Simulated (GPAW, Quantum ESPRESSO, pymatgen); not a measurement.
# How much do settings move the PBEsol cell of VPt3?, part 2 of 2

The experiment: a structure determination of VPt3 (Metallurgical Transactions 4 455 1973; from the Crystallography Open Database) gives coordinates of symmetry Pm-3m and, in the standard setting, a = 3.8790 Å; the temperature isn't stated. Of 1 other database entry left by a screen for date, conditions and known doubts (one for each paper, copies merged, outliers from papers on other subjects dropped), 1 agrees within 0.3 % on the edges; its volume differs by -0.7 %. The database also has entries of this formula in I4/mmm, which weren't examined. The calculations give a static lattice, without the thermal and zero-point expansion that the measured cell holds, so a cell somewhat smaller than measured can be the better one. Before PBEsol is judged against this, how far do numerical settings move its result?

Plane-wave DFT relaxations.

So far. Step 4 (PBEsol, cutoff 735 eV): PBEsol, cutoff 735 eV: volume error -0.9 %, against -1.2 % for PBEsol; the edges move by 0.08 % at most. Step 5 (PBEsol, k-mesh 7×7×7): PBEsol, k-mesh 7×7×7: volume error -1.2 %, against -1.2 % for PBEsol; the edges move by 0.01 % at most.

## 6. PBEsol, k-mesh 12×12×12

Level of this step: DFT, PBEsol, plane waves, GBRV 1.5 ultrasoft potentials, scalar-relativistic, ferromagnetic start, cell and ions relaxed at zero pressure, no thermal or zero-point expansion (Quantum ESPRESSO).

This run takes the base input with another k-mesh, to see whether the cell has converged in Brillouin-zone sampling.

File pw.in:

```
&control
  calculation = 'vc-relax'
  pseudo_dir = './'
  outdir = './tmp'
  disk_io = 'none'
  tstress = .true.
  tprnfor = .true.
  forc_conv_thr = 3.89e-04
  etot_conv_thr = 1.0e-4
  nstep = 60
/
&system
  ibrav = 0
  nat = 4
  ntyp = 2
  ecutwfc = 40
  ecutrho = 240
  occupations = 'smearing'
  smearing = 'fd'
  degauss = 0.00367
  nspin = 2
  starting_magnetization(1) = 0.40
/
&electrons
  conv_thr = 2.0e-08
  mixing_beta = 0.4
  electron_maxstep = 120
/
&ions
/
&cell
  press_conv_thr = 0.15
/
ATOMIC_SPECIES
  V 50.941 v_pbesol_v1.4.uspp.F.UPF
  Pt 195.084 pt_pbesol_v1.4.uspp.F.UPF
CELL_PARAMETERS angstrom
  3.87900000 0.00000000 0.00000000
  0.00000000 3.87900000 0.00000000
  0.00000000 0.00000000 3.87900000
ATOMIC_POSITIONS crystal
  V 0.00000000 0.00000000 0.00000000
  Pt 0.00000000 0.50000000 0.50000000
  Pt 0.50000000 0.00000000 0.50000000
  Pt 0.50000000 0.50000000 0.00000000
K_POINTS automatic
  12 12 12 0 0 0
```

Launch:

```
$ OMP_NUM_THREADS=1 mpirun -n 4 pw.x -nk 4 -in pw.in > pw.x.log
```

The program printed:

```text
[banner, memory and clock lines left out]
Program PWSCF v.7.5 starts

          URL

     Message from routine setup:
     using ibrav=0 with symmetry is DISCOURAGED, use correct ibrav instead

     G-vector sticks info

     bravais-lattice index     =            0
     lattice parameter (alat)  =       7.3302  a.u.
     unit-cell volume          =     393.8728 (a.u.)^3
     number of atoms/cell      =            4
[...]
Computing stress (Cartesian axis) and pressure

     negative rho (up, down):  2.483E-01 2.503E-01
          total   stress  (Ry/bohr**3)                   (kbar)     P=        0.01
[...]
0.00000000   0.00000005   0.00000000            0.00        0.01        0.00
   0.00000000   0.00000000   0.00000005            0.00        0.00        0.01

     Message from routine punch:
     Nothing written, as per user request (disk_io='none')

     [... timings left out ...]
[key lines of the parts left out:]
!    total energy              =    -776.77382700 Ry
total magnetization       =     1.29 Bohr mag/cell
the Fermi energy is    22.0261 ev
convergence has been achieved in  18 iterations
```

Run time: 4.1 min. Hardware: 4 MPI ranks of Arm Neoverse V1, shared host; peak memory 0.54 GiB; 17 min of CPU time.

Conventional cell: a = 3.8639 Å (-0.39 %); volume 14.421 Å³ an atom; total moment 1.29 μB a primitive cell.

PBEsol, k-mesh 12×12×12: volume error -1.2 %, against -1.2 % for PBEsol; the edges move by 0.00 % at most.

## 7. PBEsol (QE, PseudoDojo)

Quantum ESPRESSO runs PBEsol again with another set of potentials, PseudoDojo 0.4.1 norm-conserving, and a cutoff of 1143 eV that wasn't tested.

Edit pw.in of step 6 so:

```diff
@@ -15,4 +15,4 @@
   ntyp = 2
-  ecutwfc = 40
-  ecutrho = 240
+  ecutwfc = 84
+  ecutrho = 336
   occupations = 'smearing'
@@ -34,4 +34,4 @@
 ATOMIC_SPECIES
-  V 50.941 v_pbesol_v1.4.uspp.F.UPF
-  Pt 195.084 pt_pbesol_v1.4.uspp.F.UPF
+  V 50.941 V.upf
+  Pt 195.084 Pt.upf
 CELL_PARAMETERS angstrom
@@ -46,2 +46,2 @@
 K_POINTS automatic
-  12 12 12 0 0 0
+  9 9 9 0 0 0
```

The program printed:

```text
[banner, memory and clock lines left out]
Program PWSCF v.7.5 starts

          URL

     Message from routine setup:
     using ibrav=0 with symmetry is DISCOURAGED, use correct ibrav instead

     G-vector sticks info

     bravais-lattice index     =            0
     lattice parameter (alat)  =       7.3302  a.u.
     unit-cell volume          =     393.8728 (a.u.)^3
     number of atoms/cell      =            4
[...]
Computing stress (Cartesian axis) and pressure

          total   stress  (Ry/bohr**3)                   (kbar)     P=       -0.00
[...]
0.00000000  -0.00000001   0.00000000            0.00       -0.00        0.00
   0.00000000   0.00000000  -0.00000001            0.00        0.00       -0.00

     Message from routine punch:
     Nothing written, as per user request (disk_io='none')

     [... timings left out ...]
[key lines of the parts left out:]
!    total energy              =    -930.92142624 Ry
total magnetization       =     1.27 Bohr mag/cell
the Fermi energy is    22.7017 ev
convergence has been achieved in  16 iterations
```

Run time: 6.4 min. Hardware: 4 MPI ranks; peak memory 0.64 GiB.

Conventional cell: a = 3.8685 Å (-0.27 %); volume 14.474 Å³ an atom; total moment 1.27 μB a primitive cell.

PBEsol (QE, PseudoDojo): volume error -0.8 %, against -1.2 % for PBEsol; the edges move by 0.12 % at most.

## 8. All runs together

```csv
run,Δa (%),ΔV (%),wall time
PBEsol,-0.39,-1.2,1.9 min
"PBEsol, k-mesh 4×4×4",-0.41,-1.2,44 s
"PBEsol, cutoff 735 eV",-0.31,-0.9,3.2 min
"PBEsol, k-mesh 7×7×7",-0.39,-1.2,70 s
"PBEsol, k-mesh 12×12×12",-0.39,-1.2,4.1 min
"PBEsol (QE, PseudoDojo)",-0.27,-0.8,6.4 min
```

Quantum ESPRESSO times are on 4 MPI ranks of Arm Neoverse V1, shared host.

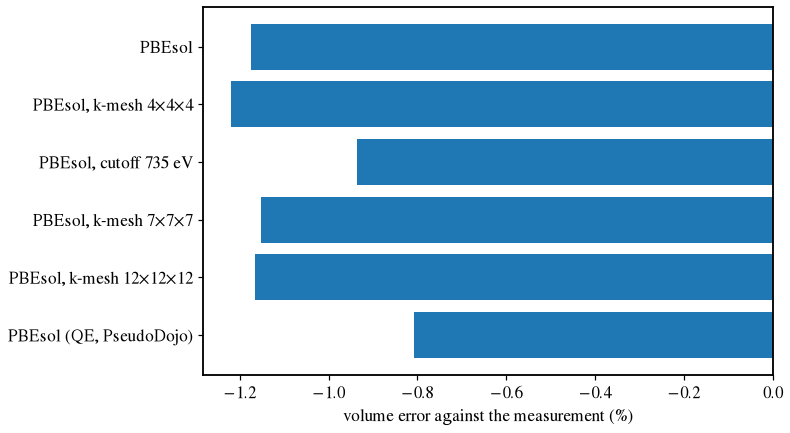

Volume error of each run; bars to the left are cells smaller than measured.

## 9. Summary of results

```yaml
measured_volume: 14.591 Å³ an atom
pbesol_base_settings: 14.420 Å³ an atom (-1.2 %)
range_over_the_runs_of_the_table: -1.2 to -0.8 %
```

In words: Among the runs of the table, settings and potentials move the PBEsol volume by 0.4 points at most (PBEsol (QE, PseudoDojo)) and single edges by 0.12 %, against a volume error of -1.2 % in the base run. A denser mesh and a higher cutoff move no edge by more than 0.09 %. With other potentials the volume differs by +0.4 points (PBEsol (QE, PseudoDojo)); their own cutoffs and meshes weren't tested, so this compares set-ups and not programs. Thermal and zero-point motion add to the measured volume, from a few tenths of a percent in stiff or open networks to a few percent in soft salts, soft metals and crystals of the lightest elements. A static lattice lacks it, so the fair target lies below the measured volume, by an amount that wasn't calculated. The other entries differ from the reference by up to 0.7 % in volume. All magnetic runs start ferromagnetic and no other order was tried. Where the real compound is an antiferromagnet or a paramagnet, as most 3d oxides, halides and chalcogenides are, the errors mix the functional with the wrong order and are no fair test of it. No run shown here has spin-orbit coupling, which can matter for elements this heavy. The series held 10 more runs that this account leaves out, of which 2 used unsound settings on purpose. Their results may lie outside the ranges given here.

[Logs are printed without paths, hosts, clocks, repeated set-up lines and the standing remarks that a program may print on its own settings, such as how far it seeks lower states.]

[Hosts, paths, dates, database ids (printed as entryN), source tags and the programs' standing remarks are cut or masked in the printed files.]

[Quantum ESPRESSO's closing line is left out.]
